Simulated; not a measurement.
# Bands by layer and vacuum level of the (100) face of fcc Au (6-atom slab), part 2 of 2

Wanted: the bands by layer, the work function or ionisation potential, and valence spectra of the (100) face of fcc Au (6-atom slab). Spin–orbit coupling is left out of the bands unless a step names it.

DFT, PBEsol, plane-wave PAW, scalar-relativistic; PAW set soft_1.

So far, work function, upper face (eV): step 3 (relaxing the atoms) 5.17.

## (4) Layer-resolved bands, DOS and potential

The main run: bands along the zone's path, each state's share in the top and middle regions, the DOS and the planar potential.

File input.yaml:

```yaml
crystal:
  lattice:
    - [2.8779245994, 0.0, 0.0]
    - [-2.8779245994, 2.8779245994, 0.0]
    - [0.0, 0.0, 26.175]
  atoms:
    - { symbol: Au, position: [1.0, 1.0, 0.6943001295] }
    - { symbol: Au, position: [1.0, 0.5, 0.6171656599] }
    - { symbol: Au, position: [1.0, 1.0, 0.53887297] }
    - { symbol: Au, position: [1.0, 0.5, 0.46112703] }
    - { symbol: Au, position: [1.0, 1.0, 0.3828343401] }
    - { symbol: Au, position: [1.0, 0.5, 0.3056998705] }
kpoints:
  mp_grid: { grid: [18, 18, 1] }
scf:
  occupations: { method: fermi_dirac, width: 0.05 }
  n_extra_bands: 8
hamiltonian:
  xc: pbesol
  pseudopotentials: { kind: paw, paw: { folder: soft_1 }, xc_functional: pbe }
output:
  forces: true
  write_potential: true
  volumetric_format: []
  dos:
    projected: true
    de: 0.05
    e_range: [-30, 12]
    method: { smearing: { sigma: 0.15, scheme: gaussian } }
  eigenstates:
    kpoints:
      - [0.5, 0.0, 0.0]
      - [0.45833333, 0.0, 0.0]
      - [0.41666667, 0.0, 0.0]
      - [0.375, 0.0, 0.0]
      - [0.33333333, 0.0, 0.0]
      - [0.29166667, 0.0, 0.0]
      # [... 29 more points ...]
      - [0.05555556, 0.05555556, 0.0]
      - [0.02777778, 0.02777778, 0.0]
    e_range: [-8.0, 4.0]
    unfold:
      supercell_matrix: [[1, 0, 0], [0, 1, 0], [0, 0, 1]]
      layers:
        axis: 3
        edges: [0.152883, 0.42198, 0.42208, 0.577919, 0.578019, 0.847117]
```

Command:

```sh
dft run input.yaml --threads 8 --pin off --max-ram 22528MiB --backend cpu --events-out ev --progress --plain --runs-dir out
```

Numbers of over 12 decimals in the logs are rounded to 6 here.

Output:

```text
[...]
Crystal: 6 atoms, lattice volume = 216.793 Å³
Basis set: ecut = 420 eV, 4211 PW (Γ), exchange–correlation on 40×60×360 points (8 copies of the dense FFT grid, shifted against one another)
Bands: 65, of which v1, the nominal top of the filled ones, is band 57 counted from 1 (56 counted from 0)
Symmetry: 16 space group operations
[...]
k-points: 55 of 324
[...]
SCF iter   1: F=—  HF=-78053.682215 eV  |F-HF|=—  |Δ(HF+E_count)|=         —  Δρ=5.04e-2  dr2=7.06e0  ethr=3.10e-3  ⟨swp⟩=7.2  Hψ=14111  notcnv=0  defer=9
[...]
SCF iter   9: F=-78051.824273 eV  HF=-78051.824273 eV  |F-HF|=1.15e-8  |Δ(HF+E_count)|=   1.02e-7  Δρ=2.86e-6  dr2=1.44e-8  ethr=8.77e-11  ⟨swp⟩=19.1  Hψ=29818  notcnv=0
SCF 1 converged in 9 iterations: F = -78051.824273 eV  dr2 = 1.44e-8
[...]
WARN: The output density's exchange-correlation potential varies sharply where the density is thin. Do not read a vacuum level from v_tot or v_xc, or from such a field of the output density. On a cell that repeats whose density bears no net charge and no dipole along the vacuum's axis use v_es (v_loc + v_h of the components); under efield.dipole_correction with no amplitude use v_es + v_field, which holds any externa [...]
SCF converged after 9 iterations
Free energy (F): -78051.824273 eV
[...]
Internal energy: -78051.810002 eV  (E = F + TS)
E sigma→0 (E₀):  -78051.817137 eV
Entropy (-TS):   -0.014271 eV (-2.378 meV/atom)
Fermi energy:    6.823938 eV
[...]
--- Forces (eV/Å), atoms counted from 1 ---
  atom   1  Au     0.00000000    -0.00000000    -0.00195319
  atom   2  Au     0.00000000    -0.00000000     0.01379584
  atom   3  Au     0.00000000     0.00000000     0.06544849
  atom   4  Au     0.00000000     0.00000000    -0.06544849
  atom   5  Au     0.00000000    -0.00000000    -0.01379584
  atom   6  Au     0.00000000    -0.00000000     0.00195319
  max |Σ_I F_I| component: 1.52e-17 eV/Å
--- Band table (eV; the first three rows and the last of 55) ---
  k-point 0: bands = [... 53 lower, 4.8403, 4.8647, 4.9942, 5.0216, 5.1794, 5.1794, 7.0381, 8.0834, ... 4 higher]
  k-point 1: bands = [... 53 lower, 4.7998, 4.9253, 4.9388, 4.9806, 5.1925, 5.3379, 7.2133, 8.3124, ... 4 higher]
  k-point 2: bands = [... 53 lower, 4.6931, 4.8458, 4.8706, 5.0250, 5.1898, 5.7739, 7.6468, 8.8908, ... 4 higher]
  k-point 54: bands = [... 53 lower, 5.7689, 8.5279, 8.5279, 10.1116, 10.1116, 11.8173, 11.8173, 11.9470, ... 4 higher]
```

Wall time 7.7 s (8 threads of AMD EPYC 7B13 (Zen 3), shared host); peak memory 1.3 GiB.

This step gave:

```yaml
free_energy: -78051.8243 eV
energy_at_zero_smearing: -78051.8171 eV
smearing_term_ts: 0.01427 eV
fermi_energy: 6.824 eV
zero_of_energy: Fermi level
share_of_occupied_states_in_no_projected_shell: 0.0137 of the occupied states in the window
dos_at_the_fermi_level: 1.780 states/eV/cell
work_function_upper_face: 5.192 eV
work_function_lower_face: 5.192 eV
```

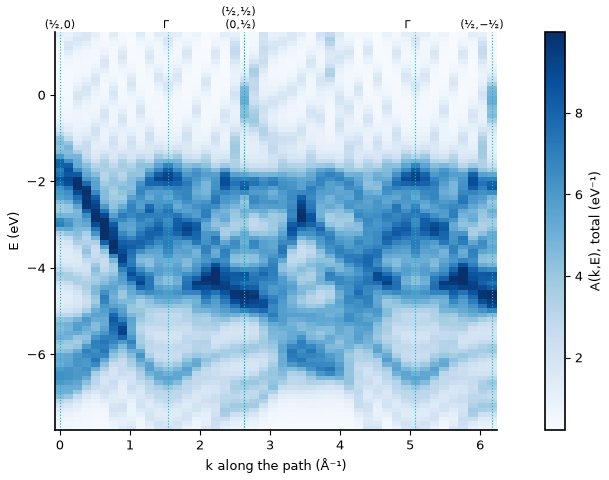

A(k,E), total over k along the path and E. Zero: Fermi level.

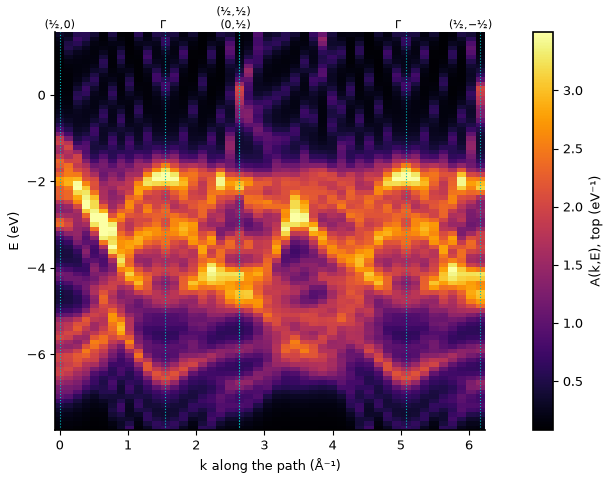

A(k,E), top over k along the path and E. Zero: Fermi level.

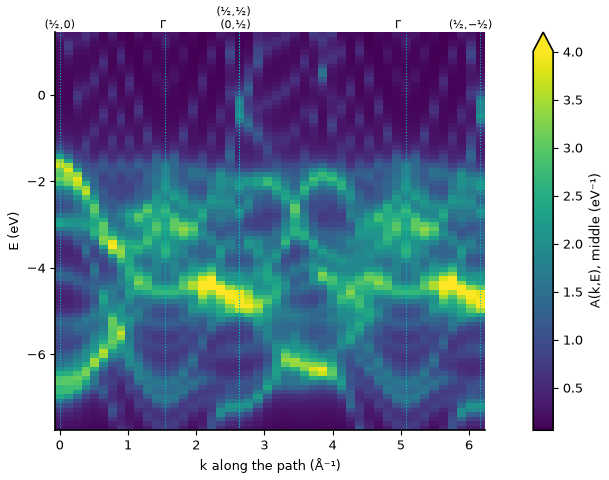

A(k,E), middle over k along the path and E. Zero: Fermi level.

Peaks of A(k,E) at the labelled points: for each region the eleven nearest the zero at most, each over 6 % of that point's highest, and the highest may be left out; weight and spread sum the levels within three half widths or 0.3 eV, so near peaks share levels. Peaks of the spectral function, the first 40 of 146 rows:

```csv
point,weight on,E (eV),A (1/eV),weight near the peak,rms spread of levels (eV)
"(½,0)",total,-6.48,6.403,8,0.313
"(½,0)",total,-6.08,5.358,8,0.385
"(½,0)",total,-5.58,5.019,6,0.332
"(½,0)",total,-5.28,4.668,4,0.17
"(½,0)",total,-4.16,3.763,2,0
"(½,0)",total,-2.96,7.261,4,0
"(½,0)",total,-1.96,8.731,10,0.292
"(½,0)",total,-1.58,8.401,10,0.34
"(½,0)",total,-1.08,4.57,6,0.243
"(½,0)",top,-6.08,2.015,2.78,0.373
"(½,0)",top,-5.58,2.005,2.368,0.325
"(½,0)",top,-5.3,1.687,1.552,0.169
"(½,0)",top,-4.16,1.185,0.618,0
"(½,0)",top,-2.96,2.429,1.323,0
"(½,0)",top,-2.3,2.301,2.173,0.181
"(½,0)",top,-1.98,2.788,3.173,0.308
"(½,0)",top,-1.56,2.337,3.264,0.381
"(½,0)",top,-1.06,1.99,2,0.247
"(½,0)",middle,-6.88,2.735,2.988,0.2
"(½,0)",middle,-6.62,3.073,3.355,0.273
"(½,0)",middle,-5.26,1.306,0.896,0.158
"(½,0)",middle,-4.16,1.392,0.763,0
"(½,0)",middle,-2.96,2.402,1.353,0
"(½,0)",middle,-1.94,3.19,3.654,0.227
"(½,0)",middle,-1.6,3.786,3.47,0.191
Γ,total,-6.56,5.603,5,0.244
Γ,total,-5.86,2.762,3,0.42
Γ,total,-5.28,2.903,4,0.45
Γ,total,-4.58,5.92,6,0.291
Γ,total,-4.06,5.451,6,0.35
Γ,total,-3.44,7.185,7,0.234
Γ,total,-3.16,7.404,10,0.362
Γ,total,-2.7,7.418,8,0.325
Γ,total,-1.92,9.403,9,0.255
Γ,total,0.22,1.858,1,0
Γ,total,1.26,1.757,1,0
Γ,top,-6.54,2.14,1.639,0.177
Γ,top,-5.88,0.948,0.992,0.403
Γ,top,-4.72,1.733,1.431,0.251
Γ,top,-4.06,1.94,1.661,0.305
```

The DOS has structure finer than the step of the table below, so its rows give means over 1 eV, whole bins alone (the curve runs from -11.5 to 5.58 eV). Peaks (eV: height): total -5.9: 11.2, -4.3: 16.8, -3.3: 14.0, -2.0: 16.8; Au 5d -5.9: 9.92, -4.3: 16.0, -3.3: 13.3, -2.0: 16.2; Au 6s -6.5: 1.63, 0.8: 0.933, 2.0: 0.961, 2.8: 1.68; Au 6p* 4.6: 2.04, 5.3: 2.72.

* holds the states left over by the projection beside any projected weight of its own. Table of DOS by E, zero at the Fermi level; means over each step; values in states/eV/cell:

```csv
E (eV),total,Au 5d,Au 6s,Au 6p*
-11,0,0,0,0
-10,0.0542,1.3e-4,0.0537,3.5e-4
-9,0.407,0.00851,0.394,0.00447
-8,0.867,0.109,0.745,0.0125
-7,4.28,2.76,1.48,0.0359
-6,8.95,7.81,1.05,0.0865
-5,10.8,10.2,0.390,0.149
-4,12.7,12.1,0.456,0.204
-3,12.6,12.1,0.377,0.144
-2,12.5,11.9,0.483,0.0912
-1,2.07,1.23,0.705,0.136
0,1.74,0.560,0.827,0.352
1,1.80,0.362,0.890,0.544
2,1.78,0.227,0.840,0.715
3,2.31,0.230,1.25,0.832
4,1.67,0.0929,0.508,1.07
5,2.68,0.0875,0.472,2.12
```

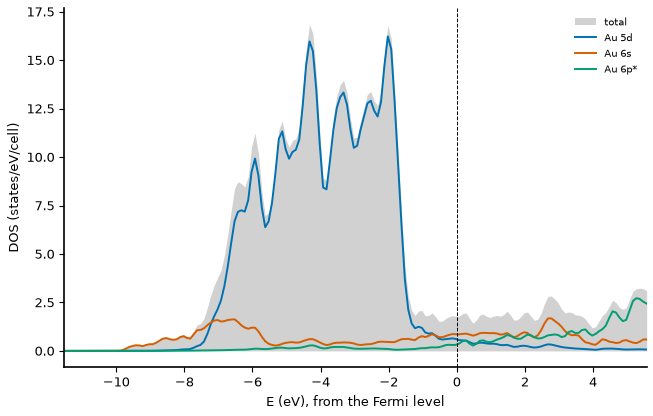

DOS against E.

This run's widths, added to any smearing of the DOS itself: Gaussian 0.1 eV, Lorentzian 0.1 eV plus 0.08 an eV of depth. The intensity by binding energy, zero at the Fermi level; values in % of the maximum within 13 eV:

```csv
binding energy (eV),21.2 eV,40.8 eV,150 eV,1486.7 eV,5950 eV
0,4.79,4.16,5.19,5.24,5.89
2,98.1,93.0,96.5,98.5,98.7
4,81.2,76.8,79.5,81.9,82.3
6,45.8,33.4,40.8,52.3,55.3
8,4.11,2.84,4.08,5.20,6.28
10,1.04,0.808,1.01,1.22,1.40
```

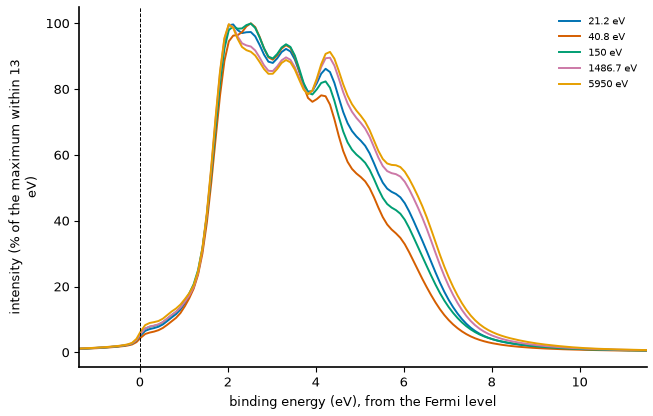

Intensity against binding energy.

Maxima picked by a test of local sharpness, so broad peaks and shoulders can be missing; peaks within 0.45 eV of a curve's cut are left out. Valence peaks, by row:

```csv
photon energy (eV),binding energy (eV),height (% of the maximum within 13 eV),main shell,its share (%)
21.2,4.25,86.26,Au 5d,99.76
21.2,3.35,92.25,Au 5d,99.8
21.2,2.5,97.48,Au 5d,99.84
21.2,2.1,100,Au 5d,99.83
40.8,4.15,78.29,Au 5d,99.97
40.8,3.35,93.39,Au 5d,99.97
40.8,2.5,100,Au 5d,99.98
150,4.2,82.51,Au 5d,99
150,3.35,93.66,Au 5d,99.12
150,2.5,100,Au 5d,99.15
150,2.1,99.15,Au 5d,98.96
1487,4.3,89.85,Au 5d,99.44
1487,3.35,89.68,Au 5d,99.52
1487,2.05,100,Au 5d,99.53
5950,4.3,91.52,Au 5d,98.69
5950,3.35,88.88,Au 5d,98.88
5950,2.05,100,Au 5d,98.94
```

The planar mean, electrostatic potential oscillates, so the rows of the table below give means over windows of 2.04 Å about each position, cut where the curve ends. Its maxima inside the range that stand out by 2 % of the span (Å: eV): 9.0: -1.61, 11.1: -1.46, 13.1: -1.64, 15.1: -1.46, 17.2: -1.61. Its minima: 8.0: -13.6, 10.0: -14.0, 12.1: -14.0, 14.1: -14.0, 16.1: -14.0, 18.2: -13.6.

From the Fermi level. Table of planar mean, electrostatic potential by z; means over each step:

```csv
z (Å),"planar mean, electrostatic potential (eV)"
1.02,5.19
3.06,5.19
5.10,5.14
7.14,-2.99
9.18,-8.46
11.22,-8.38
13.26,-8.52
15.30,-8.38
17.34,-8.38
19.38,0.0904
21.42,5.17
23.46,5.19
25.50,5.19
```

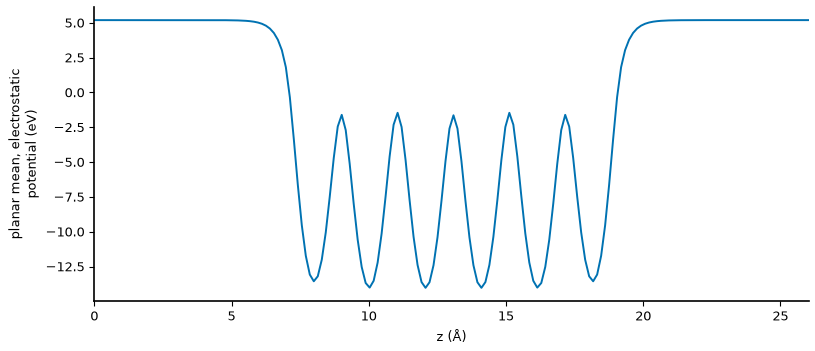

Planar mean, electrostatic potential against z.

Shapes are the site's partial DOS without matrix elements, which overweights lines from ligand s bands. Table of intensity, Au L-beta5 by emission energy less the core level's binding energy, zero at the Fermi level; read off at these points:

```csv
emission energy less the core level's binding energy (eV),"intensity, Au L-beta5 (% of the unpolarised maximum)"
-11.0,19.3
-10.0,25.4
-9.0,34.1
-8.0,46.5
-7.0,62.2
-6.0,78.9
-5.0,92.6
-4.0,99.6
-3.7,100.0
-3.0,97.4
-2.0,85.7
-1.0,67.8
0.0,50.0
1.0,36.2
```

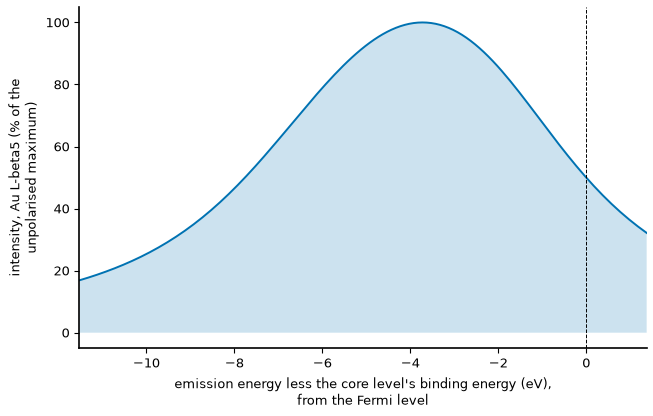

Intensity, Au L-beta5, plotted against emission energy less the core level's binding energy.

Sums over each group's atoms; left-over states aren't shared out by site. Site centres, by row:

```csv
group,element,shell,occupied states,centre of occupied part (eV),centre up to the window's top (eV)
layer 1,Au,6s,1.143,-4.109,-1.634
layer 1,Au,5d,9.764,-3.488,-3.381
layer 2,Au,6s,1.054,-5.638,-2.259
layer 2,Au,5d,9.737,-4.087,-3.962
layer 3,Au,6s,1.069,-5.629,-2.164
layer 3,Au,5d,9.727,-4.139,-4.003
middle,Au,6s,1.069,-5.629,-2.164
middle,Au,5d,9.727,-4.139,-4.003
other layers,Au,6s,2.198,-4.843,-1.941
other layers,Au,5d,19.5,-3.787,-3.671
```

Window up to 5.6 eV. Shell moments, by row:

```csv
element,shell,occupied states an atom,centre of occupied part (eV),rms width of occupied part (eV),centre up to the window's top (eV),rms width up to the window's top (eV)
Au,6s,1.089,-5.1,2.708,-2.015,4.378
Au,6p*,0.1681,-3.233,2.082,2.651,2.959
Au,5d,9.743,-3.904,1.547,-3.782,1.756
```

Recipe: projected DOS times atomic cross section and asymmetry factor (unpolarised light, 60° from the beam), occupied states only, Fermi edge at 300 K, a Lorentzian width of 0.1 eV growing by 0.08 eV per eV of binding energy, and a resolution of 0.1 eV. Each atom is damped by exp[−depth/(λ cos θ)], θ = 75° from the normal, λ from the universal curve. Curves are cut 10 eV under the photon energy, above any shell that the free atom's threshold puts out of reach, or at the lower edge of the window: 11.2 eV at 21.2 eV, 11.6 eV at 40.8 eV, 11.6 eV at 150 eV, 11.6 eV at 1486.7 eV and 11.6 eV at 5950 eV. A star in tables and legends marks shells that hold the states left over by the projection (1.4 % of the filled ones), a stand-in for orbitals that the files don't project on. Matrix elements of the solid and inelastic losses aren't modelled, nor non-dipole terms, which matter above 3 keV.

How the area divides among the shells (%):

```csv
shell,21.2 eV,40.8 eV,150 eV,1486.7 eV,5950 eV
Au 6s,0.3,0.0,2.4,1.3,3.0
Au 5d,99.6,99.9,97.5,98.7,96.8
```

Cross sections used, in Mb an electron:

```csv
shell,21.2 eV,40.8 eV,150 eV,1486.7 eV,5950 eV
Au 6s,0.081,0.013,0.0060,2.8e-4,2.6e-5
Au 5d,3.0,3.4,0.027,0.0024,9.5e-5
```

Regions along c: top from 15.1 to 22.2 Å, middle from 11.0 to 15.1 Å.

States with weight above 0.08 nearest the zero at (½,0) of the zone, within the window kept, -7.9 to 1.4 eV (levels that the program groups as degenerate share a row):

```csv
E (eV),"weight, total","weight, top","weight, middle"
-5.25,2.00,0.69,0.62
-4.17,2.00,0.62,0.76
-2.96,2.00,0.46,1.07
-2.96,2.00,0.86,0.28
-2.34,2.00,0.91,0.18
-2.00,2.00,0.64,0.71
-1.95,2.00,0.62,0.76
-1.59,2.00,0.00,2.00
-1.55,2.00,1.00,0.00
-1.05,2.00,1.00,0.00
```

States with weight above 0.08 nearest the zero at Γ of the zone, within the window kept, -7.9 to 1.4 eV (levels that the program groups as degenerate share a row):

```csv
E (eV),"weight, total","weight, top","weight, middle"
-2.67,2.00,0.55,0.90
-2.50,1.00,0.35,0.30
-2.18,1.00,0.15,0.69
-1.98,2.00,0.94,0.13
-1.96,1.00,0.35,0.31
-1.83,1.00,0.49,0.02
-1.80,1.00,0.45,0.10
-1.65,2.00,0.64,0.73
0.21,1.00,0.44,0.12
1.26,1.00,0.39,0.22
```

States with weight above 0.08 nearest the zero at (0,½) of the zone, within the window kept, -7.9 to 1.4 eV (levels that the program groups as degenerate share a row):

```csv
E (eV),"weight, total","weight, top","weight, middle"
-4.15,2.00,0.80,0.39
-3.56,2.00,0.75,0.51
-3.23,2.00,0.79,0.42
-2.71,2.00,0.47,1.06
-2.15,2.00,0.90,0.20
-2.13,2.00,0.63,0.73
-1.91,2.00,0.71,0.59
-0.50,2.00,0.49,1.03
-0.14,2.00,0.57,0.86
0.14,2.00,0.99,0.01
```

States with weight above 0.08 nearest the zero at (½,½) of the zone, within the window kept, -7.9 to 1.4 eV (levels that the program groups as degenerate share a row):

```csv
E (eV),"weight, total","weight, top","weight, middle"
-4.15,2.00,0.80,0.39
-3.56,2.00,0.75,0.51
-3.23,2.00,0.79,0.42
-2.71,2.00,0.47,1.06
-2.15,2.00,0.90,0.20
-2.13,2.00,0.63,0.73
-1.91,2.00,0.71,0.59
-0.50,2.00,0.49,1.03
-0.14,2.00,0.57,0.86
0.14,2.00,0.99,0.01
```

The largest force component on a free atom is 0.014 eV/Å, so the atoms are at rest for these settings too. At the Fermi level the DOS is 1.78 states/eV a cell.

## (5) Results

| Item | Value |
| --- | --- |
| work function | 5.19 eV |
| states held at the top | 0.14 eV at (0,½) (50 % on each face); -1.05 eV at (½,0) (50 % on each face); -1.55 eV at (½,0) (50 % on each face); -1.83 eV at Γ (49 % on each face) |
| Au 5d centre of the filled part above −10 eV, from the plotted curve, layer 1 | -3.49 eV |
| Au 5d centre of the filled part above −10 eV, from the plotted curve, layer 3 | -4.14 eV |
| Au 5d centre of the filled part above −10 eV, from the plotted curve, middle | -4.14 eV |

The Fermi level of the (100) face of fcc Au (6-atom slab) lies 5.19 eV below the vacuum. 4 levels of weight over 0.3 between −3.0 and 1.4 eV at the labelled points keep to the outer layers (over 36 % in the top region, under 6 % in the middle), as surface states do (in so thin a slab a quantum-well level with a node in the middle can look the same); of these the nearest to the zero is at 0.14 eV ((0,½)), an empty state that only inverse or two-photon photoemission would see. At 21.2 eV the valence spectrum has its highest listed peaks within 10.8 eV at 2.1 eV (Au 5d), 2.5 eV (Au 5d), 3.4 eV (Au 5d) and 4.2 eV (Au 5d). At 1486.7 eV the valence spectrum has its highest listed peaks within 11.2 eV at 2.0 eV (Au 5d), 3.4 eV (Au 5d) and 4.3 eV (Au 5d). The shell named is the one with most of the intensity, cross sections included, not always the one with most states there. Small or evenly spaced maxima in the DOS and spectra can be ripples of the k-mesh or the slab's few quantum-well levels. Spin–orbit coupling is left out, which matters for the heavy atoms here. The slab's own atoms span 10.2 Å, so bulk bands appear as a few quantum-well levels, and states of the two faces can mix.

[Logs are printed without paths, hosts, clocks, repeated set-up lines and the standing remarks that a program may print on its own settings, such as how far it seeks lower states.]

[Hosts, paths, dates, database ids (printed as entryN), source tags and the programs' standing remarks are cut or masked in the printed files.]

[Maps of the electrostatic potential energy from the program leave out the sawtooth potential of an applied field or a dipole correction, so their vacuum need not be flat; work functions include it.]
